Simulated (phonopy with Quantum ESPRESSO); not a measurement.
# Atomic motion in the optical modes of SiO₂

SiO₂, tetragonal, space group I4̄2d (No. 122). The arrows show how the atoms move in two of the vibrations at the zone centre; half a period later all arrows turn round. Modes computed with LDA in Quantum ESPRESSO and phonopy from the forces in 1 × 1 × 1 supercells with displaced atoms.

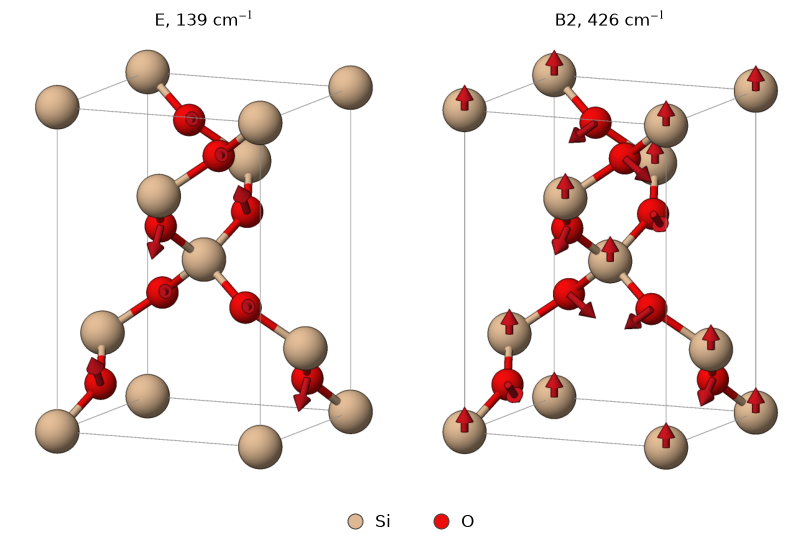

- The E mode at 139 cm⁻¹ is twofold, so the motion can also point elsewhere; in it O has 98 % of the kinetic energy.
- The B2 mode at 426 cm⁻¹: O has 70 % of the kinetic energy.

SiO₂ normally takes another structure (P3₁21).

Run time: 3.2 min on 4 threads of Intel Xeon 6975P-C (Granite Rapids), shared host (Quantum ESPRESSO, forces on displaced supercells, LDA, SiO2, 6 atoms, k-mesh 6×6×6, supercell 1×1×1).

[This study's Quantum ESPRESSO runs used version 7.5.]
